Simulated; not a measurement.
# LiF (Fm-3m): V_Li-H, q = +1

How does the lattice of LiF (Fm-3m) respond to V_Li-H at charge +1, and which states lie at the filling edge? The model is a cell of 54 host atoms with 1 Li taken out and 1 H put in.

Calculated with an electronic-structure code; plane-wave PAW DFT, PBEsol; relaxation and single points of a defect supercell at fixed charge in a uniform background.

### 1. The structure

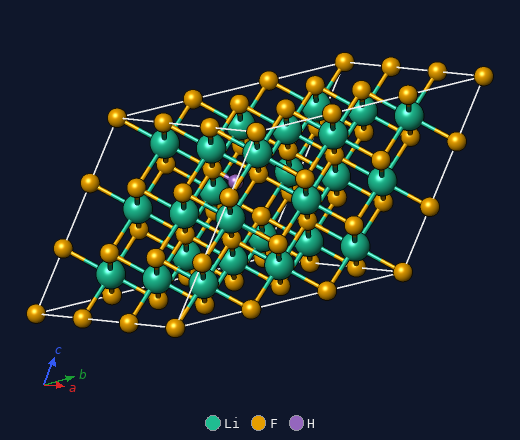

Start, viewed slightly off an axis; lithium teal, fluorine orange, hydrogen purple. Bonds to atoms that aren't drawn are left out. Some periodic images of atoms are drawn too.

The cell holds 54 atoms: 26 Li, 27 F and 1 H. Cell: a = 8.499 Å, b = 8.499 Å, c = 8.499 Å, α = 60.0°, β = 60.0°, γ = 60.0°. It derives from LiF (space group Fm-3m). Nearest the centre at fractional (0.667, 0.667, 0.333): H54 at 1.02 Å, F28 at 2.00 Å, F34 at 2.00 Å, F32 at 2.00 Å, F44 at 2.00 Å, F46 at 2.00 Å, F50 at 2.00 Å, Li13 at 2.83 Å. The cell carries charge +1.

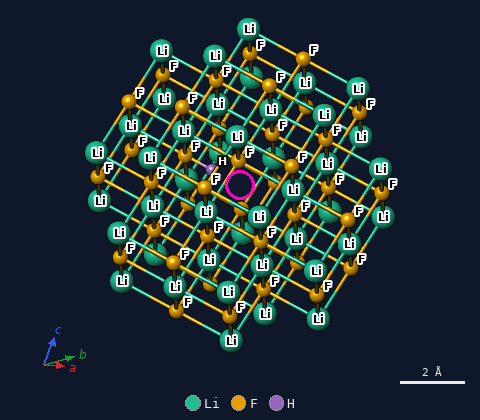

The atoms within 5 Å of the centre. A ring marks the centre wherever it is empty.

Screening for the image-charge correction: ε∞ = 2.09, ε0 = 9.46, from a response run on this crystal (DFPT, PBEsol) at that run's own cell.

The cell's shortest repeat is 8.5 Å.

The total moment is held at 1 μB.

### 2. Relaxing the atoms, PBEsol

Random displacements of about 0.05 Å break the site symmetry at the start, so that the relaxation can reach a distorted minimum if there is one. Forces are taken at one point at (¼, ¼, ¼). The cell holds 1 electron fewer than the neutral one, with a uniform background that keeps it neutral on the whole. The electron count is odd, so at least one spin is unpaired; this run locks the moment at 1 μB.

Contents of qp1_M1.relax/input.yaml:

```yaml
crystal:
  lattice:
    - [0.0, 6.00988155, 6.00988155]
    - [6.00988155, 0.0, 6.00988155]
    - [6.00988155, 6.00988155, 0.0]
  atoms:
    - { symbol: Li, position: [0.0, 0.0, 0.0] }
    - { symbol: F, position: [0.16666667, 0.16666667, 0.16666667] }
    - { symbol: Li, position: [0.0, 0.0, 0.33333333] }
    - { symbol: F, position: [0.16666667, 0.16666667, 0.5] }
    - { symbol: Li, position: [0.0, 0.0, 0.66666667] }
    - { symbol: F, position: [0.16666667, 0.16666667, 0.83333333] }
    - { symbol: Li, position: [0.0, 0.33333333, 0.0] }
    - { symbol: F, position: [0.16666667, 0.5, 0.16666667] }
    - { symbol: Li, position: [0.0, 0.33333333, 0.33333333] }
    - { symbol: F, position: [0.16666667, 0.5, 0.5] }
    - { symbol: Li, position: [0.0, 0.33333333, 0.66666667] }
    - { symbol: F, position: [0.16666667, 0.5, 0.83333333] }
    - { symbol: Li, position: [0.0, 0.66666667, 0.0] }
    - { symbol: F, position: [0.16666667, 0.83333333, 0.16666667] }
    - { symbol: Li, position: [0.0, 0.66666667, 0.33333333] }
    - { symbol: F, position: [0.16666667, 0.83333333, 0.5] }
    - { symbol: Li, position: [0.0, 0.66666667, 0.66666667] }
    - { symbol: F, position: [0.16666667, 0.83333333, 0.83333333] }
    - { symbol: Li, position: [0.33333333, 0.0, 0.0] }
    - { symbol: F, position: [0.5, 0.16666667, 0.16666667] }
    - { symbol: Li, position: [0.33333333, 0.0, 0.33333333] }
    - { symbol: F, position: [0.5, 0.16666667, 0.5] }
    - { symbol: Li, position: [0.33333333, 0.0, 0.66666667] }
    - { symbol: F, position: [0.5, 0.16666667, 0.83333333] }
    - { symbol: Li, position: [0.33333333, 0.33333333, 0.0] }
    - { symbol: F, position: [0.5, 0.5, 0.16666667] }
    - { symbol: Li, position: [0.33333333, 0.33333333, 0.33333333] }
    - { symbol: F, position: [0.5, 0.5, 0.5] }
    - { symbol: Li, position: [0.33333333, 0.33333333, 0.66666667] }
    - { symbol: F, position: [0.5, 0.5, 0.83333333] }
    - { symbol: Li, position: [0.33333333, 0.66666667, 0.0] }
    - { symbol: F, position: [0.5, 0.83333333, 0.16666667] }
    - { symbol: Li, position: [0.33333333, 0.66666667, 0.33333333] }
    - { symbol: F, position: [0.5, 0.83333333, 0.5] }
    - { symbol: Li, position: [0.33333333, 0.66666667, 0.66666667] }
    - { symbol: F, position: [0.5, 0.83333333, 0.83333333] }
    - { symbol: Li, position: [0.66666667, 0.0, 0.0] }
    - { symbol: F, position: [0.83333333, 0.16666667, 0.16666667] }
    - { symbol: Li, position: [0.66666667, 0.0, 0.33333333] }
    - { symbol: F, position: [0.83333333, 0.16666667, 0.5] }
    - { symbol: Li, position: [0.66666667, 0.0, 0.66666667] }
    - { symbol: F, position: [0.83333333, 0.16666667, 0.83333333] }
    - { symbol: Li, position: [0.66666667, 0.33333333, 0.0] }
    - { symbol: F, position: [0.83333333, 0.5, 0.16666667] }
    - { symbol: Li, position: [0.66666667, 0.33333333, 0.33333333] }
    - { symbol: F, position: [0.83333333, 0.5, 0.5] }
    - { symbol: Li, position: [0.66666667, 0.33333333, 0.66666667] }
    - { symbol: F, position: [0.83333333, 0.5, 0.83333333] }
    - { symbol: Li, position: [0.66666667, 0.66666667, 0.0] }
    - { symbol: F, position: [0.83333333, 0.83333333, 0.16666667] }
    - { symbol: F, position: [0.83333333, 0.83333333, 0.5] }
    - { symbol: Li, position: [0.66666667, 0.66666667, 0.66666667] }
    - { symbol: F, position: [0.83333333, 0.83333333, 0.83333333] }
    - { symbol: H, position: [0.581631, 0.581631, 0.418369] }
  host:
    repeats: [3, 3, 3]
    atoms:
      - { symbol: Li, position: [0.0, 0.0, 0.0] }
      - { symbol: F, position: [0.5, 0.5, 0.5] }
total_charge: 1
basis:
  ecutwfc: 420
  xc_grid: 2
hamiltonian:
  xc: pbesol
  pseudopotentials: { kind: paw, paw: { folder: soft_1 }, xc_functional: pbe }
kpoints:
  mp_grid: { grid: [1, 1, 1], shift: [0.25, 0.25, 0.25] }
magnetization:
  spin_polarized: true
  initial_magnetization: 1
  spin_locking: { lock_magnetization: hard }
scf:
  occupations: { method: fixed }
  max_iter: 100
output:
  forces: true
  charged_corrections:
    epsilon: 2.09
    static_epsilon: 9.46
    defect_position: [0.666667, 0.666667, 0.333333]
relax:
  f_tol: 0.02
  max_steps: 80
  random_displacement: { amplitude: 0.05, seed: 5096 }
checkpoint:
  write: "../qp1_M1.relax.run"
  compress: false
  write_wavefunctions: true
  write_every: 100000
```

On the command line:

```
dft run input.yaml --threads 4 --pin off --max-ram 7536MiB --backend cpu --events-out ev --progress --plain --runs-dir out
```

Numbers of over 12 decimals in the logs are rounded to 6 here.

What it wrote:

```text
[... repeated set-up lines and file paths are left out, and long positions are rounded to six places ...]
Engine: dft, aarch64-unknown-linux-gnu
Pseudopotentials: kind: paw
Pseudopotential: Li, paw, valence charge 3, recommended cutoff 420 eV (normal), soft_1/Li.paw
Pseudopotential: F, paw, valence charge 7, recommended cutoff 420 eV (normal), soft_1/F.paw
Pseudopotential: H, paw, valence charge 1, recommended cutoff 420 eV (normal), soft_1/H.paw
Functional definition: PBEsol
  exchange = pbesol_x
  correlation = pbesol_c
Crystal: 54 atoms, lattice volume = 434.138 Å³
Basis set: ecut = 420 eV, 8441 PW (Γ), exchange–correlation on 120×120×120 points (8 copies of the dense FFT grid, shifted against one another)
Bands: 188, of which v1, the nominal top of the filled ones, is band 134 counted from 1 (133 counted from 0)
Symmetry: 1 space group operations
k-points: 1
Non-local potential: Li, projectors of the file, l = 0: 3, l = 1: 2, l = 2: 1
Non-local potential: F, projectors of the file, l = 0: 2, l = 1: 2, l = 2: 1
Non-local potential: H, projectors of the file, l = 0: 2, l = 1: 1
PAW form: soft (Blöchl's): semilocal exchange-correlation on the pseudo side does not see the compensation charge
PAW frozen core: F, regenerated for the run's functional, and the local potential with it (the file was generated under x = pbe(κ = 0.804, μ = 0.219515), c = pbe(β = 0.066725))
PAW one-centre angular grid: Li, 110 points (default); XC on 64 Gauss nodes
PAW one-centre angular grid: F, 110 points (default); XC on 64 Gauss nodes
PAW one-centre angular grid: H, 110 points (default); XC on 64 Gauss nodes
Initial density: superposition of atomic densities (chi_scale 0.1, normalization cell, long waves kept (reshape's long-wave potential 0.20 eV rms))
Starting moments: Σ|m| = 1 μB on 54 of 54 sites
Initial wavefunctions: pseudopotential atomic-orbital guess
Functional: x = pbesol(κ = 0.804, μ = 0.123457), c = pbesol(β = 0.046)
SCF iter   1: F=—  HF=-26986.185833 eV  |F-HF|=—  |Δ(HF+E_count)|=         —  Δρ=4.56e-2 (↑2.92e-2 ↓4.56e-2)  dr2=1.77e1  dr2_m=1.00e0  M=1.000 μB ∫|m|=1.041 μB  β_m=0.30  ethr=3.10e-3  ⟨swp⟩=5.0  Hψ=1198  notcnv=0  defer=90
preconditioner: auto → Resta (q_TF=auto, 2.516 Å⁻¹)  ε∞=2.8  [insulator: Δε(μ)=0.164 eV  Ē_g=19.659 eV  n_scr=112 (ndim 8)  ℏωp=26.1 eV  f_vac=0.000  ε∞_Penn≈2.8]
spin=Collinear: Resta preconditioning applied to the charge; magnetization (m = ρ↑ − ρ↓) channel mixes plain (no charge-response kernel on spin).
SCF iter   2: F=—  HF=-26986.104927 eV  |F-HF|=—  |Δ(HF+E_count)|=   8.09e-2  Δρ=3.37e-2 (↑2.21e-2 ↓3.37e-2)  dr2=1.01e1  dr2_m=4.97e-1  M=1.000 μB ∫|m|=1.066 μB  β_m=0.40  ethr=3.10e-3  ⟨swp⟩=2.0  Hψ=504  notcnv=0  defer=104
SCF iter   3: F=—  HF=-26986.424656 eV  |F-HF|=—  |Δ(HF+E_count)|=   3.20e-1  Δρ=3.35e-2 (↑1.54e-2 ↓3.35e-2)  dr2=7.27e0  dr2_m=7.49e-1  M=1.000 μB ∫|m|=1.070 μB  β_m=0.43  ethr=3.10e-3  ⟨swp⟩=2.0  Hψ=559  notcnv=0  defer=105
SCF iter   4: F=—  HF=-26986.196585 eV  |F-HF|=—  |Δ(HF+E_count)|=   2.28e-1  Δρ=2.13e-2 (↑4.44e-3 ↓2.13e-2)  dr2=2.03e0  dr2_m=4.39e-1  M=1.000 μB ∫|m|=1.134 μB  β_m=0.50  ethr=2.72e-3  ⟨swp⟩=3.0  Hψ=479  notcnv=0  defer=104
SCF iter   5: F=—  HF=-26986.206733 eV  |F-HF|=—  |Δ(HF+E_count)|=   1.01e-2  Δρ=1.62e-2 (↑6.03e-3 ↓1.62e-2)  dr2=1.42e0  dr2_m=1.85e-1  M=1.000 μB ∫|m|=1.097 μB  β_m=0.44  ethr=7.59e-4  ⟨swp⟩=2.5  Hψ=418  notcnv=0  defer=105
SCF iter   6: F=—  HF=-26986.084650 eV  |F-HF|=—  |Δ(HF+E_count)|=   1.22e-1  Δρ=1.28e-2 (↑3.20e-3 ↓1.28e-2)  dr2=7.21e-1  dr2_m=1.29e-1  M=1.000 μB ∫|m|=1.086 μB  β_m=0.37  ethr=5.32e-4  ⟨swp⟩=2.0  Hψ=284  notcnv=0  defer=105
SCF iter   7: F=—  HF=-26986.050110 eV  |F-HF|=—  |Δ(HF+E_count)|=   3.45e-2  Δρ=8.21e-3 (↑1.59e-3 ↓8.21e-3)  dr2=2.35e-1  dr2_m=7.14e-2  M=1.000 μB ∫|m|=1.094 μB  β_m=0.44  ethr=2.70e-4  ⟨swp⟩=2.0  Hψ=396  notcnv=0  defer=105
SCF iter   8: F=—  HF=-26986.054995 eV  |F-HF|=—  |Δ(HF+E_count)|=   4.88e-3  Δρ=7.89e-3 (↑1.51e-3 ↓7.89e-3)  dr2=2.42e-1  dr2_m=5.79e-2  M=1.000 μB ∫|m|=1.089 μB  β_m=0.38  ethr=8.79e-5  ⟨swp⟩=2.5  Hψ=388  notcnv=0  defer=105
SCF iter   9: F=—  HF=-26986.051557 eV  |F-HF|=—  |Δ(HF+E_count)|=   3.44e-3  Δρ=6.65e-3 (↑1.26e-3 ↓6.65e-3)  dr2=1.82e-1  dr2_m=4.05e-2  M=1.000 μB ∫|m|=1.088 μB  β_m=0.33  ethr=8.79e-5  ⟨swp⟩=2.0  Hψ=284  notcnv=0  defer=105
SCF iter  10: F=—  HF=-26986.045885 eV  |F-HF|=—  |Δ(HF+E_count)|=   5.67e-3  Δρ=4.66e-3 (↑7.11e-4 ↓4.66e-3)  dr2=8.46e-2  dr2_m=2.10e-2  M=1.000 μB ∫|m|=1.085 μB  β_m=0.42  ethr=6.83e-5  ⟨swp⟩=2.0  Hψ=283  notcnv=0  defer=99
SCF iter  11: F=—  HF=-26986.044878 eV  |F-HF|=—  |Δ(HF+E_count)|=   1.01e-3  Δρ=3.94e-3 (↑3.81e-4 ↓3.94e-3)  dr2=5.52e-2  dr2_m=1.51e-2  M=1.000 μB ∫|m|=1.080 μB  β_m=0.36  ethr=3.17e-5  ⟨swp⟩=2.0  Hψ=284  notcnv=0  defer=102
SCF iter  12: F=—  HF=-26986.043669 eV  |F-HF|=—  |Δ(HF+E_count)|=   1.21e-3  Δρ=1.74e-3 (↑2.34e-4 ↓1.74e-3)  dr2=1.11e-2  dr2_m=2.98e-3  M=1.000 μB ∫|m|=1.079 μB  β_m=0.32  ethr=2.07e-5  ⟨swp⟩=2.0  Hψ=283  notcnv=0  defer=96
SCF iter  13: F=—  HF=-26986.043241 eV  |F-HF|=—  |Δ(HF+E_count)|=   4.29e-4  Δρ=1.34e-3 (↑1.70e-4 ↓1.34e-3)  dr2=5.89e-3  dr2_m=1.76e-3  M=1.000 μB ∫|m|=1.078 μB  β_m=0.30  ethr=4.16e-6  ⟨swp⟩=1.5  Hψ=281  notcnv=0  defer=103
[...]
relax step  13: F+E_penalty+E_count = -26987.00498374 eV  Δ(F+E_penalty+E_count) = -1.214e-2 eV  max|allowed force component| = 3.103e-1 eV/Å  Δτ_max = 0.0313 Å  (13 SCF iters, dr2 threshold 8.65e-5 eV, accepted)
relax step  14: F+E_penalty+E_count = -26987.01549128 eV  Δ(F+E_penalty+E_count) = -1.051e-2 eV  max|allowed force component| = 3.147e-1 eV/Å  Δτ_max = 0.0262 Å  (10 SCF iters, dr2 threshold 9.63e-5 eV, accepted)
relax step  15: F+E_penalty+E_count = -26987.05926623 eV  Δ(F+E_penalty+E_count) = -4.377e-2 eV  max|allowed force component| = 5.446e-1 eV/Å  Δτ_max = 0.1950 Å  (18 SCF iters, dr2 threshold 9.90e-5 eV, accepted)
relax step  16: F+E_penalty+E_count = -26987.07215099 eV  Δ(F+E_penalty+E_count) = -1.288e-2 eV  max|allowed force component| = 3.414e-1 eV/Å  Δτ_max = 0.0496 Å  (26 SCF iters, dr2 threshold 1.00e-4 eV, accepted)
relax step  17: F+E_penalty+E_count = -26987.08408237 eV  Δ(F+E_penalty+E_count) = -1.193e-2 eV  max|allowed force component| = 5.615e-2 eV/Å  Δτ_max = 0.0742 Å  (21 SCF iters, dr2 threshold 4.58e-5 eV, accepted)
[...]
relax step  18: F+E_penalty+E_count = -26987.08520212 eV  Δ(F+E_penalty+E_count) = -1.120e-3 eV  max|allowed force component| = 1.399e-2 eV/Å  Δτ_max = 0.0153 Å  (25 SCF iters, accepted)
NSCF: frozen V_eff on 1 k-points
the band table was solved once a step of the walk had ended and its energy, with any forces and stress, was formed, with the checks that follow a solve (1751 applications of the Hamiltonian). They found nothing against the state; [...]
SCF converged after 25 iterations
Stability checked in part: among states of this total moment the steps that led to this state did not find it unstable. No probe was made; neither looks for a lower state of another moment (fixed_total_moment; see scf.lower_state_search)
Magnetization: 1.0000 μB (134.0000 up, 133.0000 down)
Absolute magnetization: 1.0882 μB (∫|ρ↑−ρ↓|, with the PAW one-centre terms)
Spin contamination: 0.0005 ħ² per cell (⟨S²⟩ above its minimum at these occupations)
Per-site moments (μB) at R_I (Å): [(5.674495776449079e-5, 0.803164), (0.014674, 0.808359), (-0.000123578, 0.822649), [... 51 left out ...]
Free energy (F): -26987.085202 eV
Harris-Foulkes:  -26987.085202 eV  (|F-HF|=4.00e-10)
Internal energy: -26987.085202 eV  (E = F + TS)
E sigma→0 (E₀):  -26987.085202 eV
Fermi energy:    0.883031 (↑ 0.825444, ↓ 0.883031) eV
--- Per-component energies (eV) ---
  E_band       = -3117.061070
  E_kinetic    = 5801.596094
  E_local      = -17560.617616  (includes V_loc(G=0)·N_el)
  E_nonlocal   = 1859.409583
  E_hartree    = 6077.214406
  E_xc         = -2305.659045
  E_vxc        = -2978.258226  (∫ρ·V_xc dr)
  E_paw        = -5939.525240  (= ΣΔE_a)
  E_vpaw       = -2393.645357  (= ΣTr[D̂ρ^β])
  E_aug_tail   = 0.025394  (compensation charges beyond the density's cutoff)
  E_ewald      = -14920.674729
  E_core_change = 1.145952  (= ΣΔE_core)
  E_smearing   = -0.000000  (= −TS)
  E_closure    = 0.000000  (closes the sum)
  E_deformation_potential = 15.476780  (in the stress; not in F)
  Σ components = -26987.085202   (vs F -26987.085202, Δ=0.00e0)
--- Forces (eV/Å), atoms counted from 1 ---
  atom   1  Li     0.00255189     0.00194984     0.00292302
  atom   2  F      0.00208537    -0.00262425     0.00354490
  [... 25 atoms left out ...]
  atom  28  F     -0.00628402    -0.00031311     0.00359434
  [... 3 atoms left out ...]
  atom  32  F     -0.00000683    -0.00537108    -0.00404479
  [... 1 atom left out ...]
  atom  34  F     -0.00240525     0.00186551    -0.00467811
  atom  35  Li     0.00386044     0.00047791     0.01398551
  [... 8 atoms left out ...]
  atom  44  F      0.00658370     0.00105807    -0.00417655
  [... 1 atom left out ...]
  atom  46  F      0.00051553     0.00563713    -0.00506141
  atom  47  Li    -0.00014518    -0.00125781     0.00487047
  [... 2 atoms left out ...]
  atom  50  F     -0.00206273    -0.00136749    -0.00159159
  [... 1 atom left out ...]
  atom  52  Li    -0.00475015    -0.00414469     0.00223325
  [... 1 atom left out ...]
  atom  54  H      0.00096006    -0.00058970     0.00224107
  max |Σ_I F_I| component: 1.27e-5 eV/Å
--- Charged-cell corrections in eV (Makov–Payne, q = +1.000 e, ε = 9.460) ---
  F (periodic)     = -26987.085202  (uncorrected; the corrections below are reported, never added to it)
  E_corr1          = +0.290309  (monopole, q²α_M/2εL)
  F Makov-Payne    = -26986.794893  (F + E_corr1; no measured alignment; for a localised charge, not one spread in a band: unchecked)
  no potential alignment in this run, which stands beside a crystal: run the host's input off dft write-host-input, and read the two finished runs by dft place-levels (neither reads a slab, a wire or a sheet, whose cell leaves a vacuum)
--- Band table (eV) ---
  k-point 0 ↑: bands = ["-39.4145", "-39.3671", "-39.3522", "-39.3184", [... 180 left out ...] "18.3334", "18.3959", "18.4425", "18.5368"]
  k-point 0 ↓: bands = ["-39.4148", "-39.3674", "-39.3524", "-39.3193", [... 180 left out ...] "18.3380", "18.3985", "18.4451", "18.5406"]
--- Relaxed structure (18 steps of the walk, 18 accepted, 0 SCFs on fresh bases) ---
  F+E_penalty+E_count = -26987.08520212 eV   max|allowed force component| = 1.399e-2 eV/Å
  atoms:
    - { symbol: Li, position: [-0.001423, 0.004987, 0.001748] }
    - { symbol: F, position: [0.157558, 0.174361, 0.168685] }
    [... 25 atoms left out ...]
    - { symbol: F, position: [0.530474, 0.513266, 0.470615] }
    [... 3 atoms left out ...]
    - { symbol: F, position: [0.485127, 0.846987, 0.155931] }
    [... 1 atom left out ...]
    - { symbol: F, position: [0.491215, 0.841279, 0.509301] }
    - { symbol: Li, position: [0.335001, 0.671552, 0.665583] }
    [... 8 atoms left out ...]
    - { symbol: F, position: [0.799972, 0.512938, 0.200894] }
    [... 1 atom left out ...]
    - { symbol: F, position: [0.845033, 0.487763, 0.515321] }
    - { symbol: Li, position: [0.674032, 0.329045, 0.671798] }
    [... 2 atoms left out ...]
    - { symbol: F, position: [0.838639, 0.840966, 0.162335] }
    [... 1 atom left out ...]
    - { symbol: Li, position: [0.666429, 0.665442, 0.663344] }
    [... 1 atom left out ...]
    - { symbol: H, position: [0.665129, 0.538864, 0.335861] }
```

Wall time 4.2 min (4 threads of Arm Neoverse V1, shared host); peak memory 1.2 GiB.

Relaxation path:

| step | energy less that of the first step (eV) | largest force component (eV/Å) |
| --- | --- | --- |
| 1 | 0.0000 | 2.8325 |
| 2 | -0.4763 | 1.8592 |
| 3 | -0.6035 | 4.7342 |
| 4 | -0.8484 | 0.1300 |
| 5 | -0.8586 | 0.1866 |
| 6 | -0.8754 | 0.0821 |
| 7 | -0.8828 | 0.1180 |
| 8 | -0.8931 | 0.1379 |
| 9 | -0.9061 | 0.1745 |
| 10 | -0.9207 | 0.2214 |
| 11 | -0.9355 | 0.2648 |
| 12 | -0.9492 | 0.2941 |
| 13 | -0.9614 | 0.3103 |
| 14 | -0.9719 | 0.3147 |
| 15 | -1.0157 | 0.5446 |
| 16 | -1.0285 | 0.3414 |
| 17 | -1.0405 | 0.0561 |
| 18 | -1.0416 | 0.0140 |

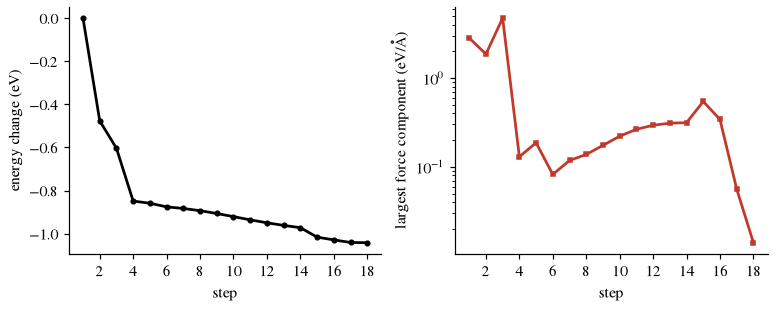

Energy and largest force along the relaxation.

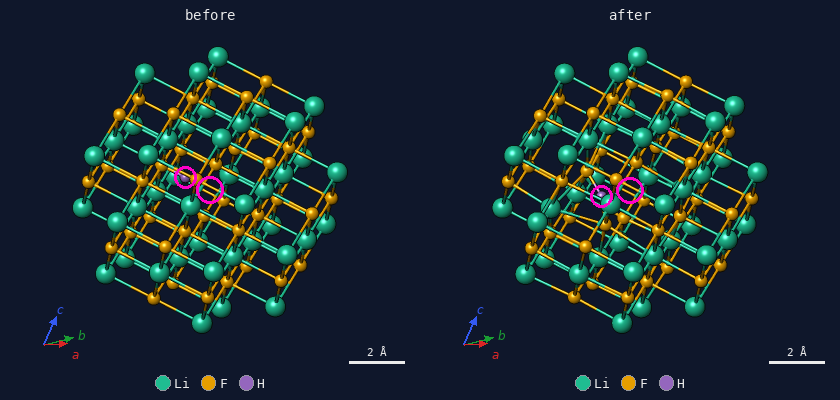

Before and after: the atoms that start within 5 Å of the centre. H54, which moves most, is ringed if it is among them. A ring with no atom in it marks the empty centre.

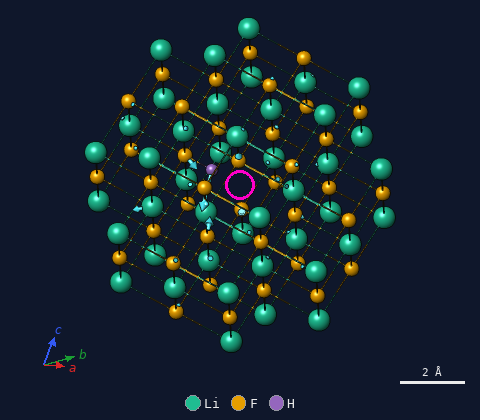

Displacements in the relaxation from the typed sites near the centre, exaggerated, the mean shift taken out; the longest in the cell stands for 0.80 Å. A ring marks the centre wherever it is empty.

The atoms that moved most (Å, from the sites as typed, ahead of the random displacement, the mean shift of all atoms taken out):

| atom | dx | dy | dz | length |
| --- | --- | --- | --- | --- |
| H54 | -0.759 | 0.003 | 0.247 | 0.798 |
| F44 | 0.278 | 0.002 | -0.121 | 0.303 |
| F28 | -0.103 | 0.003 | 0.265 | 0.284 |
| Li45 | -0.146 | -0.002 | -0.167 | 0.221 |
| F46 | 0.013 | 0.159 | -0.001 | 0.160 |
| F32 | 0.012 | -0.157 | -0.006 | 0.158 |
| F34 | 0.098 | 0.000 | -0.003 | 0.098 |
| Li49 | 0.047 | -0.073 | -0.015 | 0.088 |

The largest force component ends at 0.0140 eV/Å, within the tolerance of 0.02 eV/Å. The energy fell by 1.04 eV, counted from the randomly displaced start.

The atoms nearest to the centre after the run:

```
atom  distance (Å)
 H54         1.082
 F44         1.724
 F28         1.743
 F50         2.081
 F34         2.107
 F32         2.157
 F46         2.166
Li39         2.762
Li37         2.764
Li15         2.773
Li21         2.779
Li13         2.784
Li52         2.799
Li35         2.822
```

Neighbours of the added atoms: H54: F28 1.17, F44 1.17, Li45 1.97 Å.

Among the atoms that came to bonding distance: F44–H54 1.17 Å (from 2.25).

[end of part 1 of 2]

[Logs are printed without paths, hosts, clocks, repeated set-up lines and the standing remarks that a program may print on its own settings, such as how far it seeks lower states.]

[Hosts, paths, dates, database ids (printed as entryN), source tags and the programs' standing remarks are cut or masked in the printed files.]

[A defect's name tells the site on which it was built; relaxed atoms can leave that site.]

[For some hosts the program warned that the k-mesh of the response run may be too coarse for force constants and the static dielectric constant; such warnings are not shown here.]
